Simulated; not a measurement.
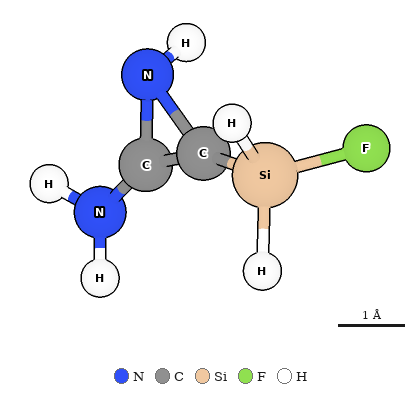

Figure 1. The input geometry (ball-and-stick view, seen at a tilt).

# Molecular dynamics of C$_{2}$H$_{5}$FN$_{2}$Si (part 1 of 3)

The run: molecular dynamics of C$_{2}$H$_{5}$FN$_{2}$Si, SMILES NC1=C([SiH2]F)N1. Method and program: RKS BLYP-d4/def2-SVP.

The geometry comes from this level: PBE0-D4/def2-TZVP.

The program's output
```
Functional definition: BLYP
  name "BLYP"
  cite "Becke, Phys. Rev. A 38, 3098 (1988) doi:10.1103/PhysRevA.38.3098"
  cite "Lee, Yang & Parr, Phys. Rev. B 37, 785 (1988) doi:10.1103/PhysRevB.37.785"
  parameter beta = 0.0042
  parameter a = 0.04918
  parameter b = 0.132
  parameter c = 0.2533
  parameter d = 0.349
  exchange = b88_x(beta = beta)
  correlation = lyp_c(a = a, b = b, c = c, d = d)
1294 factors; their error is unknown
mean field evaluation 1: about -15706.6199 eV, gradient 7.2e1 eV
mean field evaluation 2: about -15680.2539 eV, gradient 1.3e2 eV
mean field evaluation 4: about -15717.2656 eV, gradient 1.6e1 eV
mean field evaluation 8: about -15717.8688 eV, gradient 1.9e-1 eV
mean field evaluation 16: about -15717.7776 eV, gradient 3.4e-3 eV
mean field -15717.77758523 eV, -577.6176723650 hartree, gradient 2.0e-5 eV, S^2 0.000000; 0 other end points of the search recorded, 0 dependent functions left out
the calculation of the forces begins
reference -15717.77795301 eV, -577.6176858804 hartree; 27, 27 occupied and 86, 86 virtual orbitals, 1294 factors
md step     0: t =     0.00 fs  T =   500.0 K  F+E_penalty+E_count = -15718.27975034 eV  E_kin = 0.581670 eV  conserved = -15717.69808034 eV  (31 SCF iters)
these checks for a lower state are left out or cut short: starts, cluster_reference, orbital_swaps, neighbouring_geometries, increment
1294 factors; their error is unknown
mean field -15717.71477311 eV, -577.6153640621 hartree, gradient 1.5e-5 eV, S^2 0.000000; 0 other end points of the search recorded, 0 dependent functions left out
the calculation of the forces begins
reference -15717.71514678 eV, -577.6153777943 hartree; 27, 27 occupied and 86, 86 virtual orbitals, 1294 factors
md step     1: t =     2.00 fs  T =   463.6 K  F+E_penalty+E_count = -15718.21736439 eV  E_kin = 0.539281 eV  conserved = -15717.67808691 eV  (32 SCF iters, 5 dispersion substeps)
[... from here on the SCF iterations and repeated set-up lines of each step are left out, up to the last step ...]
md step     2: t =     4.00 fs  T =   387.7 K  F+E_penalty+E_count = -15718.14162672 eV  E_kin = 0.451062 eV  conserved = -15717.69060413 eV  (31 SCF iters, 5 dispersion substeps)
md step     3: t =     6.00 fs  T =   254.6 K  F+E_penalty+E_count = -15717.96676826 eV  E_kin = 0.296158 eV  conserved = -15717.67074213 eV  (32 SCF iters, 5 dispersion substeps)
md step     4: t =     8.00 fs  T =   232.8 K  F+E_penalty+E_count = -15717.94408081 eV  E_kin = 0.270882 eV  conserved = -15717.67351048 eV  (32 SCF iters, 5 dispersion substeps)
md step     5: t =    10.00 fs  T =   283.0 K  F+E_penalty+E_count = -15718.02052455 eV  E_kin = 0.329175 eV  conserved = -15717.69197833 eV  (32 SCF iters, 5 dispersion substeps)
md step     6: t =    12.00 fs  T =   314.2 K  F+E_penalty+E_count = -15718.03700316 eV  E_kin = 0.365530 eV  conserved = -15717.67259138 eV  (32 SCF iters, 5 dispersion substeps)
md step     7: t =    14.00 fs  T =   365.4 K  F+E_penalty+E_count = -15718.11304817 eV  E_kin = 0.425094 eV  conserved = -15717.68974650 eV  (32 SCF iters, 5 dispersion substeps)
md step     8: t =    16.00 fs  T =   329.8 K  F+E_penalty+E_count = -15718.05648713 eV  E_kin = 0.383617 eV  conserved = -15717.67544517 eV  (33 SCF iters, 5 dispersion substeps)
md step     9: t =    18.00 fs  T =   321.5 K  F+E_penalty+E_count = -15718.05183403 eV  E_kin = 0.374021 eV  conserved = -15717.68122569 eV  (33 SCF iters, 5 dispersion substeps)
md step    10: t =    20.00 fs  T =   272.4 K  F+E_penalty+E_count = -15717.99738364 eV  E_kin = 0.316893 eV  conserved = -15717.68476925 eV  (32 SCF iters, 5 dispersion substeps)
md step    11: t =    22.00 fs  T =   235.1 K  F+E_penalty+E_count = -15717.94106874 eV  E_kin = 0.273543 eV  conserved = -15717.67265473 eV  (34 SCF iters, 5 dispersion substeps)
md step    12: t =    24.00 fs  T =   271.2 K  F+E_penalty+E_count = -15717.99484415 eV  E_kin = 0.315537 eV  conserved = -15717.68541265 eV  (33 SCF iters, 5 dispersion substeps)
md step    13: t =    26.00 fs  T =   257.5 K  F+E_penalty+E_count = -15717.96041551 eV  E_kin = 0.299508 eV  conserved = -15717.66815004 eV  (32 SCF iters, 5 dispersion substeps)
md step    14: t =    28.00 fs  T =   314.5 K  F+E_penalty+E_count = -15718.04421368 eV  E_kin = 0.365924 eV  conserved = -15717.68689710 eV  (33 SCF iters, 5 dispersion substeps)
md step    15: t =    30.00 fs  T =   307.2 K  F+E_penalty+E_count = -15718.02043749 eV  E_kin = 0.357434 eV  conserved = -15717.67321105 eV  (33 SCF iters, 5 dispersion substeps)
md step    16: t =    32.00 fs  T =   316.3 K  F+E_penalty+E_count = -15718.04496112 eV  E_kin = 0.367975 eV  conserved = -15717.68891983 eV  (33 SCF iters, 5 dispersion substeps)
md step    17: t =    34.00 fs  T =   286.2 K  F+E_penalty+E_count = -15718.00188658 eV  E_kin = 0.332917 eV  conserved = -15717.68268444 eV  (33 SCF iters, 5 dispersion substeps)
md step    18: t =    36.00 fs  T =   228.8 K  F+E_penalty+E_count = -15717.91677964 eV  E_kin = 0.266170 eV  conserved = -15717.66595884 eV  (33 SCF iters, 5 dispersion substeps)
md step    19: t =    38.00 fs  T =   284.2 K  F+E_penalty+E_count = -15718.00107017 eV  E_kin = 0.330635 eV  conserved = -15717.68755233 eV  (34 SCF iters, 5 dispersion substeps)
md step    20: t =    40.00 fs  T =   308.7 K  F+E_penalty+E_count = -15718.00829169 eV  E_kin = 0.359162 eV  conserved = -15717.66842308 eV  (32 SCF iters, 5 dispersion substeps)
md step    21: t =    42.00 fs  T =   398.0 K  F+E_penalty+E_count = -15718.13539483 eV  E_kin = 0.463041 eV  conserved = -15717.69438110 eV  (32 SCF iters, 5 dispersion substeps)
md step    22: t =    44.00 fs  T =   421.2 K  F+E_penalty+E_count = -15718.14901801 eV  E_kin = 0.490047 eV  conserved = -15717.68427090 eV  (33 SCF iters, 5 dispersion substeps)
md step    23: t =    46.00 fs  T =   376.1 K  F+E_penalty+E_count = -15718.08613151 eV  E_kin = 0.437515 eV  conserved = -15717.67718683 eV  (33 SCF iters, 5 dispersion substeps)
md step    24: t =    48.00 fs  T =   353.2 K  F+E_penalty+E_count = -15718.06639165 eV  E_kin = 0.410883 eV  conserved = -15717.68717422 eV  (32 SCF iters, 5 dispersion substeps)
md step    25: t =    50.00 fs  T =   297.1 K  F+E_penalty+E_count = -15717.97855134 eV  E_kin = 0.345627 eV  conserved = -15717.66746081 eV  (32 SCF iters, 5 dispersion substeps)
md step    26: t =    52.00 fs  T =   337.7 K  F+E_penalty+E_count = -15718.04769145 eV  E_kin = 0.392850 eV  conserved = -15717.69231730 eV  (33 SCF iters, 5 dispersion substeps)
md step    27: t =    54.00 fs  T =   353.7 K  F+E_penalty+E_count = -15718.05544507 eV  E_kin = 0.411446 eV  conserved = -15717.68480566 eV  (33 SCF iters, 5 dispersion substeps)
md step    28: t =    56.00 fs  T =   322.3 K  F+E_penalty+E_count = -15718.00938655 eV  E_kin = 0.375000 eV  conserved = -15717.67856943 eV  (33 SCF iters, 5 dispersion substeps)
md step    29: t =    58.00 fs  T =   320.1 K  F+E_penalty+E_count = -15718.01314353 eV  E_kin = 0.372419 eV  conserved = -15717.68824380 eV  (33 SCF iters, 5 dispersion substeps)
md step    30: t =    60.00 fs  T =   284.1 K  F+E_penalty+E_count = -15717.95381063 eV  E_kin = 0.330514 eV  conserved = -15717.67408049 eV  (32 SCF iters, 5 dispersion substeps)
md step    31: t =    62.00 fs  T =   280.2 K  F+E_penalty+E_count = -15717.96636630 eV  E_kin = 0.325935 eV  conserved = -15717.69439815 eV  (33 SCF iters, 5 dispersion substeps)
md step    32: t =    64.00 fs  T =   220.1 K  F+E_penalty+E_count = -15717.88284857 eV  E_kin = 0.256048 eV  conserved = -15717.68371203 eV  (32 SCF iters, 5 dispersion substeps)
md step    33: t =    66.00 fs  T =   161.9 K  F+E_penalty+E_count = -15717.79940155 eV  E_kin = 0.188287 eV  conserved = -15717.67038821 eV  (32 SCF iters, 5 dispersion substeps)
md step    34: t =    68.00 fs  T =   224.9 K  F+E_penalty+E_count = -15717.88939525 eV  E_kin = 0.261650 eV  conserved = -15717.68955107 eV  (33 SCF iters, 5 dispersion substeps)
md step    35: t =    70.00 fs  T =   282.8 K  F+E_penalty+E_count = -15717.93543672 eV  E_kin = 0.329022 eV  conserved = -15717.67169276 eV  (32 SCF iters, 5 dispersion substeps)
md step    36: t =    72.00 fs  T =   402.8 K  F+E_penalty+E_count = -15718.09627816 eV  E_kin = 0.468640 eV  conserved = -15717.69776687 eV  (32 SCF iters, 5 dispersion substeps)
md step    37: t =    74.00 fs  T =   442.6 K  F+E_penalty+E_count = -15718.12834164 eV  E_kin = 0.514840 eV  conserved = -15717.68972283 eV  (32 SCF iters, 5 dispersion substeps)
md step    38: t =    76.00 fs  T =   407.1 K  F+E_penalty+E_count = -15718.06967434 eV  E_kin = 0.473574 eV  conserved = -15717.67852559 eV  (32 SCF iters, 5 dispersion substeps)
md step    39: t =    78.00 fs  T =   402.3 K  F+E_penalty+E_count = -15718.07137380 eV  E_kin = 0.468033 eV  conserved = -15717.69176651 eV  (32 SCF iters, 5 dispersion substeps)
md step    40: t =    80.00 fs  T =   353.9 K  F+E_penalty+E_count = -15717.98917597 eV  E_kin = 0.411739 eV  conserved = -15717.67156087 eV  (52 SCF iters, 5 dispersion substeps)
md step    41: t =    82.00 fs  T =   392.3 K  F+E_penalty+E_count = -15718.04868515 eV  E_kin = 0.456385 eV  conserved = -15717.69215726 eV  (33 SCF iters, 5 dispersion substeps)
md step    42: t =    84.00 fs  T =   415.6 K  F+E_penalty+E_count = -15718.06396941 eV  E_kin = 0.483541 eV  conserved = -15717.68658647 eV  (33 SCF iters, 5 dispersion substeps)
md step    43: t =    86.00 fs  T =   398.5 K  F+E_penalty+E_count = -15718.03389209 eV  E_kin = 0.463629 eV  conserved = -15717.68284529 eV  (33 SCF iters, 5 dispersion substeps)
md step    44: t =    88.00 fs  T =   380.7 K  F+E_penalty+E_count = -15718.01597490 eV  E_kin = 0.442903 eV  conserved = -15717.69187917 eV  (31 SCF iters, 5 dispersion substeps)
md step    45: t =    90.00 fs  T =   290.7 K  F+E_penalty+E_count = -15717.88754128 eV  E_kin = 0.338164 eV  conserved = -15717.67362405 eV  (33 SCF iters, 5 dispersion substeps)
md step    46: t =    92.00 fs  T =   279.1 K  F+E_penalty+E_count = -15717.88650303 eV  E_kin = 0.324643 eV  conserved = -15717.69082222 eV  (33 SCF iters, 5 dispersion substeps)
md step    47: t =    94.00 fs  T =   292.6 K  F+E_penalty+E_count = -15717.88913143 eV  E_kin = 0.340391 eV  conserved = -15717.68253722 eV  (33 SCF iters, 5 dispersion substeps)
md step    48: t =    96.00 fs  T =   321.1 K  F+E_penalty+E_count = -15717.91652561 eV  E_kin = 0.373593 eV  conserved = -15717.68201958 eV  (34 SCF iters, 5 dispersion substeps)
md step    49: t =    98.00 fs  T =   374.8 K  F+E_penalty+E_count = -15717.98658285 eV  E_kin = 0.436031 eV  conserved = -15717.69572222 eV  (33 SCF iters, 5 dispersion substeps)
these checks for a lower state are left out or cut short: starts, cluster_reference, orbital_swaps, neighbouring_geometries, increment
1294 factors; their error is unknown
mean field evaluation 416: about -15717.4482 eV, gradient 5.2e0 eV
mean field -15717.42191079 eV, -577.6046015702 hartree, gradient 2.1e-5 eV, S^2 0.000000; 0 other end points of the search recorded, 0 dependent functions left out
the calculation of the forces begins
reference -15717.42228862 eV, -577.6046154553 hartree; 27, 27 occupied and 86, 86 virtual orbitals, 1294 factors
1294 factors; their error is unknown
mean field -15717.42191079 eV, -577.6046015702 hartree, gradient 3.8e-5 eV, S^2 0.000000; 1 other end points of the search recorded, 0 dependent functions left out
the calculation of the forces begins
reference -15717.42228862 eV, -577.6046154553 hartree; 27, 27 occupied and 86, 86 virtual orbitals, 1294 factors
md step    50: t =   100.00 fs  T =   332.9 K  F+E_penalty+E_count = -15717.91255341 eV  E_kin = 0.387304 eV  conserved = -15717.67666044 eV  (33 SCF iters, 5 dispersion substeps)
```

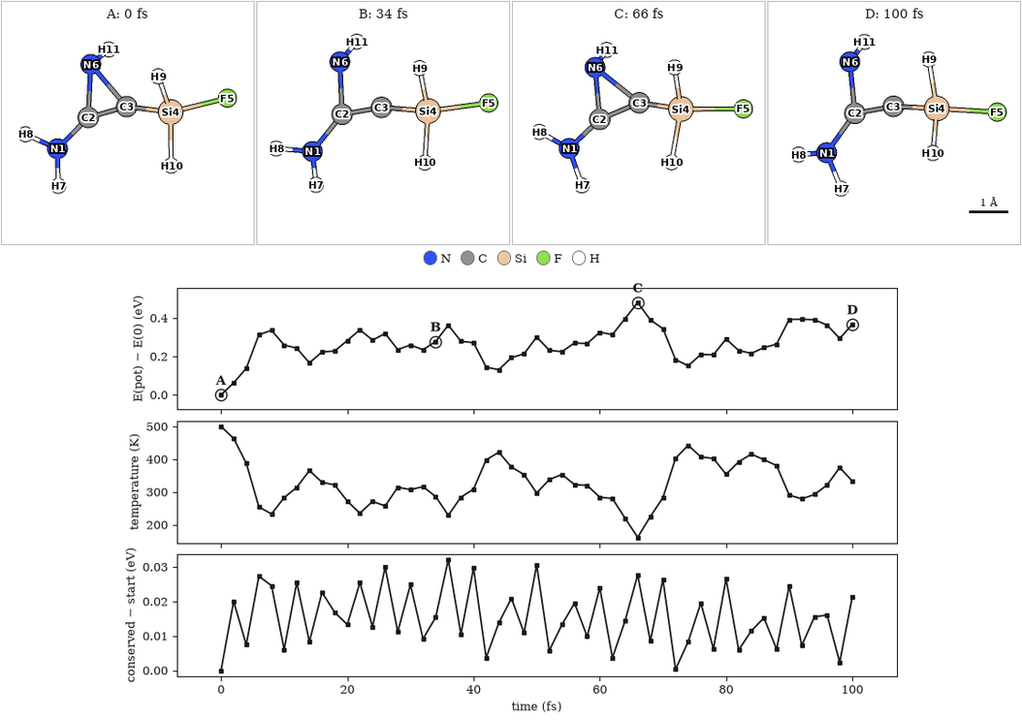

Figure 2. Frames of the molecular dynamics (ball-and-stick, seen at a tilt) above the curves, on which the letters mark them. The trajectory kept here has 51 frames over 100 fs. The temperature starts at 500 K, ranges from 162 to 500 K and averages 330 K over the second half. The potential energy ends 0.367 eV above its first value. The conserved quantity stays within 0.032 eV. After an unweighted best fit of the last frame on the first, the root-mean-square displacement is 0.37 Å, and F5 has moved furthest (0.60 Å).

```
Total energy: -15717.91293124 eV, -577.6226462390 hartree
Atom 0 at    -0.987832    -1.443353     1.403961 Å, force    -0.231941     0.249370    -0.368626 eV/Å
Atom 1 at    -0.177842    -0.388497     1.025700 Å, force    -0.730615    -1.740216    -0.547929 eV/Å
Atom 2 at     0.084969     0.344735    -0.047775 Å, force     0.289205     0.503369    -0.352425 eV/Å
Atom 3 at     0.485454     0.903527    -1.771116 Å, force    -0.958883     0.790430     0.478430 eV/Å
Atom 4 at    -0.471802     2.254463    -2.128516 Å, force     0.748826    -0.895928     0.196478 eV/Å
Atom 5 at     1.112971     0.164854     1.287915 Å, force    -0.204977    -1.962564    -0.957264 eV/Å
Atom 6 at    -1.760878    -1.687591     0.772859 Å, force     0.311043     0.358281    -0.256153 eV/Å
Atom 7 at    -1.175028    -1.906147     2.297859 Å, force     0.844498     0.651515     0.390882 eV/Å
Atom 8 at     1.918054     1.297172    -1.717621 Å, force     0.115589     0.093708    -0.125586 eV/Å
Atom 9 at     0.198237    -0.037401    -2.913885 Å, force    -0.025866    -0.048843     0.255289 eV/Å
Atom 10 at     0.937159     0.929261     1.886949 Å, force    -0.156879     2.000879     1.286904 eV/Å
Dipole moment:    -0.463827    -0.612095     0.543908 e Å
```

Trajectory as extended XYZ (Å, eV, eV/Å), 51 frames, from step=0 to step=50
```
11
Properties=species:S:1:pos:R:3:forces:R:3 step=0 time_fs=0.0 energy=-15718.27975 temperature=500.0
N    -0.8480   -1.4728    1.4790   -0.2918  -0.0563   0.1376
C    -0.1784   -0.4928    0.8860   -0.2400  -0.3821   0.5911
C     0.0957    0.3082   -0.1021   -0.0992   0.6316  -1.2612
Si    0.3506    0.8529   -1.7907    0.4333  -1.0200   0.0014
F    -0.2063    2.3392   -2.0263   -0.5370   1.4490  -0.2413
N     0.8856    0.3396    1.2822    1.0667  -0.1847   0.3512
H    -1.4442   -2.0693    0.9324   -0.4501  -0.4550  -0.3513
H    -0.4878   -1.8353    2.3449    0.2252  -0.2895   0.6285
H     1.7911    0.9089   -2.1322    0.3085  -0.0113  -0.0727
H    -0.4064   -0.0481   -2.6942   -0.1402  -0.2113  -0.1817
H     0.5138    1.1123    1.8414   -0.2752   0.5295   0.3984
11
Properties=species:S:1:pos:R:3:forces:R:3 step=1 time_fs=2.0 energy=-15718.21736 temperature=463.6
N    -0.8551   -1.4828    1.4808    0.0489   0.4250  -0.3808
C    -0.1870   -0.4712    0.8844   -0.0377  -0.6662   0.9172
C     0.1019    0.3026   -0.1340   -0.3626   0.0057   0.6745
Si    0.3466    0.8564   -1.7769    0.8887  -1.0647  -1.2567
F    -0.2095    2.3333   -2.0356   -0.5905   1.6634  -0.2403
N     0.9007    0.3380    1.2979    1.1177  -1.8467  -1.0378
H    -1.4409   -2.0622    0.8761    0.0002  -0.2020   0.2862
H    -0.4679   -1.8506    2.3539   -0.1375  -0.1118  -0.1414
H     1.8131    0.9051   -2.0987   -0.0368   0.0054  -0.0299
H    -0.4095   -0.0381   -2.7190    0.0316  -0.0647   0.0421
H     0.5626    1.0965    1.8303   -0.9220   1.8565   1.1669
11
Properties=species:S:1:pos:R:3:forces:R:3 step=2 time_fs=4.0 energy=-15718.14163 temperature=387.7
N    -0.8620   -1.4916    1.4815    0.2095   0.7178  -0.8359
C    -0.1957   -0.4517    0.8857    0.2351  -0.7701   0.8855
C     0.1069    0.2970   -0.1639   -0.6753  -0.7846   2.6748
Si    0.3438    0.8586   -1.7649    1.2367  -0.8381  -2.5721
F    -0.2140    2.3308   -2.0453   -0.5749   1.6867  -0.2155
N     0.9188    0.3312    1.3107   -0.1938  -0.0728  -0.0850
H    -1.4377   -2.0629    0.8307    0.3866   0.0619   0.8355
H    -0.4533   -1.8702    2.3575   -0.3891   0.0499  -0.6784
H     1.8338    0.9015   -2.0663   -0.3191   0.0251  -0.0130
H    -0.4114   -0.0306   -2.7422    0.1790   0.0572   0.2403
H     0.5762    1.1518    1.8639   -0.0946  -0.1329  -0.2362
11
Properties=species:S:1:pos:R:3:forces:R:3 step=3 time_fs=6.0 energy=-15717.96677 temperature=254.6
N    -0.8684   -1.4985    1.4799    0.4512   1.5644  -1.1834
C    -0.2036   -0.4346    0.8898    0.5048  -0.8790   0.7905
C     0.1097    0.2889   -0.1851   -0.9175  -1.3273   4.1183
Si    0.3427    0.8595   -1.7564    1.3645  -0.4126  -3.5042
F    -0.2196    2.3318   -2.0555   -0.5011   1.5347  -0.1553
N     0.9364    0.3242    1.3232   -1.0642   1.0146   0.4009
H    -1.4197   -2.0612    0.8173    0.1452  -0.1784   0.5850
H    -0.4536   -1.8879    2.3351   -0.2028  -0.0715  -0.3086
H     1.8422    0.8988   -2.0345   -0.3899   0.0472  -0.0382
H    -0.4064   -0.0209   -2.7562    0.2275   0.0758   0.3104
H     0.5861    1.2020    1.8884    0.3823  -1.3679  -1.0153
11
Properties=species:S:1:pos:R:3:forces:R:3 step=4 time_fs=8.0 energy=-15717.94408 temperature=232.8
N    -0.8735   -1.5010    1.4751    0.6718   2.4488  -1.1573
C    -0.2099   -0.4204    0.8965    0.6965  -1.1276   0.8578
C     0.1096    0.2765   -0.1931   -0.9680  -1.3053   4.4329
Si    0.3435    0.8599   -1.7528    1.2233   0.0152  -3.6662
F    -0.2263    2.3358   -2.0660   -0.3879   1.2580  -0.0645
N     0.9511    0.3201    1.3369   -1.2560   0.6186   0.0526
H    -1.3960   -2.0664    0.8264   -0.3777  -0.6160  -0.1612
H    -0.4616   -1.9083    2.3009    0.1856  -0.2653   0.3975
H     1.8357    0.8980   -2.0041   -0.2224   0.0718  -0.0964
H    -0.3926   -0.0083   -2.7582    0.1630  -0.0192   0.2216
H     0.6106    1.1999    1.8741    0.2718  -1.0790  -0.8169
11
Properties=species:S:1:pos:R:3:forces:R:3 step=5 time_fs=10.0 energy=-15718.02052 temperature=283.0
N    -0.8768   -1.4968    1.4670    0.5150   1.8414  -0.7318
C    -0.2140   -0.4099    0.9060    0.7466  -1.5334   1.1541
C     0.1064    0.2599   -0.1868   -0.7412  -0.6520   3.4782
Si    0.3459    0.8603   -1.7541    0.8552   0.3050  -3.0055
F    -0.2337    2.3424   -2.0767   -0.2546   0.9074   0.0424
N     0.9623    0.3176    1.3507   -0.7452  -1.3702  -1.1087
H    -1.3869   -2.0951    0.8292   -0.2310  -0.2784  -0.2016
H    -0.4625   -1.9389    2.2819    0.1625   0.0148   0.2267
H     1.8206    0.8999   -1.9773    0.1107   0.0967  -0.1637
H    -0.3727    0.0037   -2.7518    0.0156  -0.1909   0.0079
H     0.6456    1.1564    1.8284   -0.4336   0.8596   0.3021
11
Properties=species:S:1:pos:R:3:forces:R:3 step=6 time_fs=12.0 energy=-15718.03700 temperature=314.2
N    -0.8787   -1.4876    1.4569    0.0790   0.2038  -0.1331
C    -0.2156   -0.4042    0.9192    0.6199  -1.9277   1.5087
C     0.1008    0.2413   -0.1694   -0.2827   0.3646   1.6594
Si    0.3496    0.8612   -1.7597    0.4209   0.4151  -1.9072
F    -0.2417    2.3509   -2.0872   -0.1144   0.5215   0.1478
N     0.9715    0.3114    1.3615   -0.4157  -2.3536  -1.6035
H    -1.3866   -2.1345    0.8244    0.2918   0.5645   0.2128
H    -0.4572   -1.9690    2.2716   -0.0992   0.5306  -0.3443
H     1.8097    0.9055   -1.9568    0.4044   0.1159  -0.2072
H    -0.3521    0.0083   -2.7450   -0.1270  -0.3397  -0.2112
H     0.6640    1.1458    1.7944   -0.7769   1.9051   0.8778
```

Cost: the run behind this (11 atoms in its input) took 49 s (wall time) on 4 threads of Arm Neoverse V2. Command: `dft run in.yaml --threads 4 --pin off --events-out ev --progress --plain --max-ram 10444MiB`. The host was shared, and the program was a development build.
